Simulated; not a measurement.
## Geometry relaxation, with input and output: Mn4Cu (part 1 of 3)

Mn4Cu (5 atoms in the cell), computed with DFT PBEsol, scalar-relativistic, plane waves, PAW, spin-polarised.

The structure derives from a Materials Project entry.

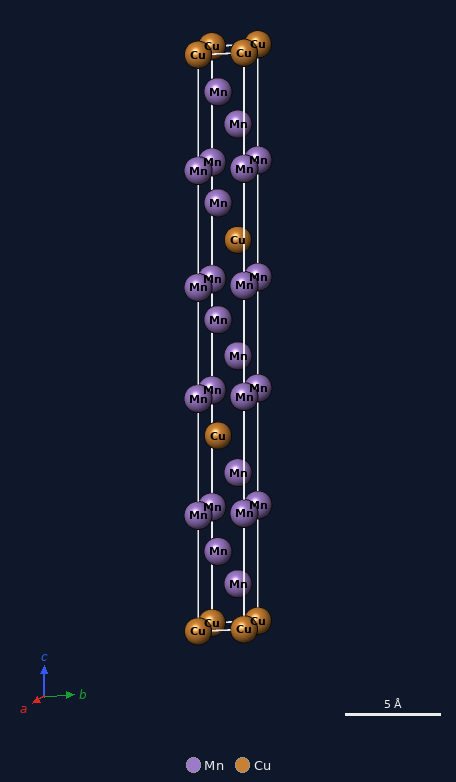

The structure as given in the input (spheres-only view of the cell 3 times as large as that of the calculation, set on its symmetry axes, seen slightly off an axis). An atom can appear more than once, as a periodic image.

**Input**
```yaml
crystal:
  lattice:
    - [1.2457807271, 0.7192518381, 10.3532055305]
    - [-1.2457807271, 0.7192518381, 10.3532055305]
    - [0.0, -1.4385036763, 10.3532055305]
  atoms:
    - { symbol: Mn, position: [0.596347, 0.596347, 0.596347], spin: -0.41 }
    - { symbol: Mn, position: [0.20097667, 0.20097667, 0.20097667], spin: 0.46 }
    - { symbol: Mn, position: [0.79902333, 0.79902333, 0.79902333], spin: 0.46 }
    - { symbol: Mn, position: [0.403653, 0.403653, 0.403653], spin: -0.41 }
    - { symbol: Cu, position: [0.0, 0.0, 0.0] }
basis:
  ecutwfc: 420
kpoints:
  mp_grid: { grid: [12, 12, 12] }
hamiltonian:
  xc: pbesol
scf:
  occupations: { method: gaussian, width: 0.1 }
output:
  forces: true
  stress: true
  eigenvalues: true
  populations: true
magnetization:
  spin_polarized: true
relax:
  adjacent_minimum: "off"
  f_tol: 0.05
  max_steps: 80
  cell: { stress_tol: 0.5 }
```

Launched with:
```bash
dft run input.yaml --threads 2 --pin off --max-ram 5120MiB --backend cpu --events-out ev --progress --plain --runs-dir out
```

**Output**
```
basis.fft_grid_basis auto: the FFT boxes are laid along the combinations [[1, 0, -1], [0, 1, -1], [0, 0, 1]] of the cell's own vectors, 2.492, 2.492 and 10.453 Å long. The dense box has 18×18×72 points. Along the cell's own vectors, as sized, it would have 72×72×72, 16.00 times as many. Of the 12 symmetry operations that the crystal satisfies within crystal.symmetry.tolerance (time reversal apart; of a slab, those that keep its plane) the dense box along the cell's own vectors carries 12, and the one as laid loses 8 of those. basis.fft_grid_basis: typed keeps the cell's own vectors: state it where this run's energies or levels are differenced outside the engine with another run's, or held beside a run that keeps those vectors.
Engine: dft, x86_64-unknown-linux-gnu
Pseudopotentials: kind: paw
Pseudopotential: Mn, paw, valence charge 15, recommended cutoff 420 eV (normal), Mn.paw
Pseudopotential: Cu, paw, valence charge 19, recommended cutoff 420 eV (normal), Cu.paw
Functional definition: PBEsol
  exchange = pbesol_x
  correlation = pbesol_c
Crystal: 5 atoms, lattice volume = 55.661 Å³
Basis set: ecut = 420 eV, 1049 PW (Γ), FFT grids on a1−a3, a2−a3, a3, exchange–correlation on 36×36×144 points (8 copies of the dense FFT grid, shifted against one another)
Bands: 49, of which v1, the nominal top of the filled ones, is band 40 counted from 1 (39 counted from 0)
Symmetry: 12 space group operations
Space group: R-3m (ITA 166), of the structure as read, at distance tolerance 3.8e-5 Å
Magnetic group: BNS 166.97 (UNI 1327), of the structure as read, at distance tolerance 3.8e-5 Å
k-points: 189 of 1728
Non-local potential: Mn, projectors of the file, l = 0: 3, l = 1: 2, l = 2: 3, l = 3: 1
Non-local potential: Cu, projectors of the file, l = 0: 3, l = 1: 2, l = 2: 3, l = 3: 1
PAW form: soft (Blöchl's): semilocal exchange-correlation on the pseudo side does not see the compensation charge
PAW frozen core: Mn, regenerated for the run's functional, and the local potential with it (the file was generated under x = pbe(κ = 0.804, μ = 0.2195149727645171), c = pbe(β = 0.06672455060314922))
PAW frozen core: Cu, regenerated for the run's functional, and the local potential with it (the file was generated under x = pbe(κ = 0.804, μ = 0.2195149727645171), c = pbe(β = 0.06672455060314922))
PAW one-centre angular grid: Mn, 590 points (default); XC on 64 Gauss nodes
PAW one-centre angular grid: Cu, 590 points (default); XC on 64 Gauss nodes
Initial density: superposition of atomic densities (chi_scale 0.1, normalization cell)
Starting moments: Σ|m| = 1.74 μB on 4 of 5 sites
Initial wavefunctions: pseudopotential atomic-orbital guess
Functional: x = pbesol(κ = 0.804, μ = 0.12345679012345678), c = pbesol(β = 0.046)
SCF iter   1: F=—  HF=-22065.692202 eV  |F-HF|=—  |Δ(HF+E_count)|=         —  Δρ=2.43e-1 (↑2.42e-1 ↓2.43e-1)  dr2=1.99e2  dr2_m=2.13e-2  M=0.071 μB ∫|m|=1.426 μB  β_m=0.30  ethr=3.10e-3  ⟨swp⟩=4.3  Hψ=54428  notcnv=0
Mixer restart at iter 1: flushing history
preconditioner: auto → none  [metal: Δε(μ)=0.002 eV  Ē_g=4.809 eV  σ=0.100 eV  W_gap=0.01  n_scr=8 (ndim 8)  ℏωp=31.1 eV  f_vac=0.000  D(μ)=5.79/eV (n_scr^D=74)  sad-step TF]
SCF iter   2: F=—  HF=-22069.493266 eV  |F-HF|=—  |Δ(HF+E_count)|=    3.80e0  Δρ=1.21e-1 (↑1.20e-1 ↓1.21e-1)  dr2=1.66e1  dr2_m=1.46e-2  M=0.086 μB ∫|m|=1.436 μB  β_m=0.26  ethr=3.10e-3  ⟨swp⟩=3.8  Hψ=53795  notcnv=0  defer=612
SCF iter   3: F=—  HF=-22065.734185 eV  |F-HF|=—  |Δ(HF+E_count)|=    3.76e0  Δρ=8.18e-2 (↑8.18e-2 ↓7.70e-2)  dr2=6.03e1  dr2_m=1.70e-2  M=-0.017 μB ∫|m|=1.437 μB  β_m=0.20  ethr=3.10e-3  ⟨swp⟩=3.4  Hψ=49290  notcnv=0  defer=883
SCF iter   4: F=—  HF=-22062.331848 eV  |F-HF|=—  |Δ(HF+E_count)|=    3.40e0  Δρ=4.45e-2 (↑4.26e-2 ↓4.45e-2)  dr2=8.65e0  dr2_m=7.13e-3  M=0.082 μB ∫|m|=1.521 μB  β_m=0.17  ethr=3.10e-3  ⟨swp⟩=3.0  Hψ=33212  notcnv=0  defer=776
SCF iter   5: F=—  HF=-22061.819574 eV  |F-HF|=—  |Δ(HF+E_count)|=   5.12e-1  Δρ=1.18e-2 (↑1.03e-2 ↓1.18e-2)  dr2=1.80e-1  dr2_m=5.63e-3  M=0.095 μB ∫|m|=1.521 μB  β_m=0.21  ethr=3.10e-3  ⟨swp⟩=2.1  Hψ=30459  notcnv=0  defer=683
SCF iter   6: F=—  HF=-22062.250656 eV  |F-HF|=—  |Δ(HF+E_count)|=         —  Δρ=9.82e-3 (↑9.82e-3 ↓9.21e-3)  dr2=1.75e-1  dr2_m=1.29e-2  M=0.117 μB ∫|m|=1.338 μB  β_m=0.21  ethr=2.28e-4  ⟨swp⟩=2.0  Hψ=28867  notcnv=0  defer=669
Mixer restart at iter 6: flushing history
SCF iter   7: F=—  HF=-22062.634797 eV  |F-HF|=—  |Δ(HF+E_count)|=   3.84e-1  Δρ=1.14e-2 (↑1.14e-2 ↓8.37e-3)  dr2=5.26e-1  dr2_m=1.27e-2  M=0.119 μB ∫|m|=1.290 μB  β_m=0.12  ethr=2.21e-4  ⟨swp⟩=2.2  Hψ=28806  notcnv=0  defer=669  recentre
SCF iter   8: F=—  HF=-22062.517994 eV  |F-HF|=—  |Δ(HF+E_count)|=   1.17e-1  Δρ=7.51e-3 (↑6.33e-3 ↓7.51e-3)  dr2=1.16e-1  dr2_m=7.75e-3  M=0.123 μB ∫|m|=1.351 μB  β_m=0.10  ethr=2.21e-4  ⟨swp⟩=2.0  Hψ=24642  notcnv=0  defer=662
SCF iter   9: F=—  HF=-22062.772379 eV  |F-HF|=—  |Δ(HF+E_count)|=   2.54e-1  Δρ=5.27e-3 (↑5.27e-3 ↓4.89e-3)  dr2=1.18e-2  dr2_m=5.13e-3  M=0.122 μB ∫|m|=1.340 μB  β_m=0.08  ethr=1.47e-4  ⟨swp⟩=2.0  Hψ=22210  notcnv=0  defer=662
SCF iter  10: F=—  HF=-22063.055546 eV  |F-HF|=—  |Δ(HF+E_count)|=   2.83e-1  Δρ=3.07e-3 (↑2.96e-3 ↓3.07e-3)  dr2=6.06e-3  dr2_m=9.16e-4  M=0.120 μB ∫|m|=1.373 μB  β_m=0.29  ethr=1.49e-5  ⟨swp⟩=2.0  Hψ=31266  notcnv=0  defer=638
SCF iter  11: F=—  HF=-22063.244800 eV  |F-HF|=—  |Δ(HF+E_count)|=   1.89e-1  Δρ=1.70e-3 (↑1.49e-3 ↓1.70e-3)  dr2=3.88e-3  dr2_m=9.95e-5  M=0.114 μB ∫|m|=1.411 μB  β_m=0.32  ethr=7.68e-6  ⟨swp⟩=2.0  Hψ=37085  notcnv=0  defer=641
SCF iter  12: F=—  HF=-22063.284899 eV  |F-HF|=—  |Δ(HF+E_count)|=   4.01e-2  Δρ=4.52e-4 (↑4.52e-4 ↓4.22e-4)  dr2=5.18e-5  dr2_m=8.45e-5  M=0.110 μB ∫|m|=1.452 μB  β_m=0.42  ethr=4.91e-6  ⟨swp⟩=2.0  Hψ=26311  notcnv=0  defer=640
SCF iter  13: F=—  HF=-22063.286219 eV  |F-HF|=—  |Δ(HF+E_count)|=   1.32e-3  Δρ=7.07e-4 (↑7.07e-4 ↓6.72e-4)  dr2=5.50e-5  dr2_m=2.33e-4  M=0.108 μB ∫|m|=1.472 μB  β_m=0.42  ethr=6.55e-8  ⟨swp⟩=2.0  Hψ=33478  notcnv=0  defer=640
SCF iter  14: F=—  HF=-22063.286268 eV  |F-HF|=—  |Δ(HF+E_count)|=   4.89e-5  Δρ=7.22e-4 (↑7.22e-4 ↓6.30e-4)  dr2=6.52e-5  dr2_m=2.23e-4  M=0.108 μB ∫|m|=1.477 μB  β_m=0.67  ethr=6.55e-8  ⟨swp⟩=1.0  Hψ=18531  notcnv=0  defer=640
SCF iter  15: F=—  HF=-22063.286653 eV  |F-HF|=—  |Δ(HF+E_count)|=   3.85e-4  Δρ=8.19e-4 (↑6.80e-4 ↓8.19e-4)  dr2=3.25e-4  dr2_m=2.07e-4  M=0.106 μB ∫|m|=1.548 μB  β_m=0.59  ethr=6.55e-8  ⟨swp⟩=2.0  Hψ=32848  notcnv=0  defer=640
SCF iter  16: F=—  HF=-22063.286748 eV  |F-HF|=—  |Δ(HF+E_count)|=   9.53e-5  Δρ=6.95e-4 (↑3.25e-4 ↓6.95e-4)  dr2=2.90e-4  dr2_m=8.56e-5  M=0.104 μB ∫|m|=1.565 μB  β_m=0.32  ethr=6.55e-8  ⟨swp⟩=2.1  Hψ=33830  notcnv=0  defer=641
SCF iter  17: F=—  HF=-22063.286688 eV  |F-HF|=—  |Δ(HF+E_count)|=   6.07e-5  Δρ=4.06e-4 (↑2.33e-4 ↓4.06e-4)  dr2=2.19e-4  dr2_m=4.22e-5  M=0.104 μB ∫|m|=1.608 μB  β_m=0.25  ethr=6.55e-8  ⟨swp⟩=2.1  Hψ=31647  notcnv=0  defer=637
SCF iter  18: F=—  HF=-22063.286507 eV  |F-HF|=—  |Δ(HF+E_count)|=   1.81e-4  Δρ=1.40e-4 (↑1.40e-4 ↓1.31e-4)  dr2=1.85e-5  dr2_m=6.62e-6  M=0.102 μB ∫|m|=1.658 μB  β_m=0.32  ethr=6.55e-8  ⟨swp⟩=2.0  Hψ=28575  notcnv=0  defer=622
SCF iter  19: F=—  HF=-22063.286562 eV  |F-HF|=—  |Δ(HF+E_count)|=   5.51e-5  Δρ=1.37e-4 (↑1.00e-4 ↓1.37e-4)  dr2=9.38e-6  dr2_m=5.43e-6  M=0.102 μB ∫|m|=1.676 μB  β_m=0.60  ethr=2.34e-8  ⟨swp⟩=2.0  Hψ=25570  notcnv=0  defer=622
SCF iter  20: F=—  HF=-22063.286744 eV  |F-HF|=—  |Δ(HF+E_count)|=   1.82e-4  Δρ=7.32e-5 (↑3.79e-5 ↓7.32e-5)  dr2=5.63e-6  dr2_m=5.04e-7  M=0.103 μB ∫|m|=1.679 μB  β_m=0.63  ethr=1.19e-8  ⟨swp⟩=2.0  Hψ=29432  notcnv=0  defer=622
SCF iter  21: F=—  HF=-22063.286750 eV  |F-HF|=—  |Δ(HF+E_count)|=   6.50e-6  Δρ=3.42e-5 (↑2.96e-5 ↓3.42e-5)  dr2=2.45e-6  dr2_m=1.93e-7  M=0.103 μB ∫|m|=1.687 μB  β_m=0.61  ethr=7.12e-9  ⟨swp⟩=2.0  Hψ=25950  notcnv=0  defer=622
SCF iter  22: F=—  HF=-22063.286747 eV  |F-HF|=—  |Δ(HF+E_count)|=   2.96e-6  Δρ=5.76e-5 (↑5.76e-5 ↓4.45e-5)  dr2=1.63e-6  dr2_m=1.01e-6  M=0.103 μB ∫|m|=1.677 μB  β_m=0.67  ethr=3.10e-9  ⟨swp⟩=2.0  Hψ=29576  notcnv=0  defer=622
SCF iter  23: F=—  HF=-22063.286749 eV  |F-HF|=—  |Δ(HF+E_count)|=   2.30e-6  Δρ=2.54e-5 (↑2.25e-5 ↓2.54e-5)  dr2=8.83e-7  dr2_m=4.44e-8  M=0.103 μB ∫|m|=1.685 μB  β_m=0.57  ethr=2.07e-9  ⟨swp⟩=2.0  Hψ=26889  notcnv=0  defer=622
SCF iter  24: F=—  HF=-22063.286750 eV  |F-HF|=—  |Δ(HF+E_count)|=   2.01e-7  Δρ=2.26e-5 (↑8.41e-6 ↓2.26e-5)  dr2=5.23e-7  dr2_m=3.43e-8  M=0.103 μB ∫|m|=1.688 μB  β_m=0.47  ethr=1.12e-9  ⟨swp⟩=2.0  Hψ=31310  notcnv=0  defer=622
SCF iter  25: F=—  HF=-22063.286750 eV  |F-HF|=—  |Δ(HF+E_count)|=   2.79e-7  Δρ=1.19e-5 (↑4.99e-6 ↓1.19e-5)  dr2=1.22e-7  dr2_m=1.14e-8  M=0.103 μB ∫|m|=1.688 μB  β_m=0.46  ethr=6.62e-10  ⟨swp⟩=2.0  Hψ=21524  notcnv=0  defer=622
SCF iter  26: F=—  HF=-22063.286750 eV  |F-HF|=—  |Δ(HF+E_count)|=   1.04e-7  Δρ=5.43e-6 (↑3.08e-6 ↓5.43e-6)  dr2=2.00e-8  dr2_m=4.96e-9  M=0.103 μB ∫|m|=1.688 μB  β_m=0.46  ethr=1.54e-10  ⟨swp⟩=2.0  Hψ=24861  notcnv=0  defer=622
SCF iter  27: F=—  HF=-22063.286750 eV  |F-HF|=—  |Δ(HF+E_count)|=   3.10e-8  Δρ=2.15e-6 (↑2.00e-6 ↓2.15e-6)  dr2=9.96e-10  dr2_m=1.97e-9  M=0.103 μB ∫|m|=1.688 μB  β_m=0.65  ethr=2.54e-11  ⟨swp⟩=2.0  Hψ=26064  notcnv=0  defer=622
SCF iter  28: F=-22063.286750 eV  HF=-22063.286750 eV  |F-HF|=3.22e-9  |Δ(HF+E_count)|=   1.00e-9  Δρ=8.46e-7 (↑8.46e-7 ↓7.87e-7)  dr2=3.17e-9  dr2_m=3.98e-11  M=0.103 μB ∫|m|=1.687 μB  ethr=1.26e-12  ⟨swp⟩=7.0  Hψ=68807  notcnv=0
SCF 1 converged in 28 iterations: F = -22063.286750 eV  dr2 = 3.17e-9
  greatest PAW one-centre occupation: 1.000 electrons in one spin orbital (limit 2), on the Cu atom at site 4 (counted from 0), in its partial waves of l = 0
relax step   1: F+E_penalty+E_count = -22063.28675008 eV  Δ(F+E_penalty+E_count) = +0.000e0 eV  max|allowed force component| = 2.640e-1 eV/Å  Δτ_max = 0.0000 Å  P = -11.755 GPa  Ω = 55.661 Å³  (28 SCF iters, dr2 threshold 1.00e-7 eV, accepted)
Crystal: 5 atoms, lattice volume = 53.859 Å³
Basis set: ecut = 420 eV, 1019 PW (Γ), FFT grids on a1−a3, a2−a3, a3, exchange–correlation on 36×36×144 points (8 copies of the dense FFT grid, shifted against one another)
Initial density: handed on by an earlier stage of this run
Starting moments: Σ|m| = 1.74 μB on 4 of 5 sites; this step starts from the density that it was given
Initial wavefunctions: those handed on with the density
iter 1 solved again at ethr=2.62e-4 eV; its pass at ethr=3.10e-3 eV (dr2=2.07e-1 eV) is discarded
```
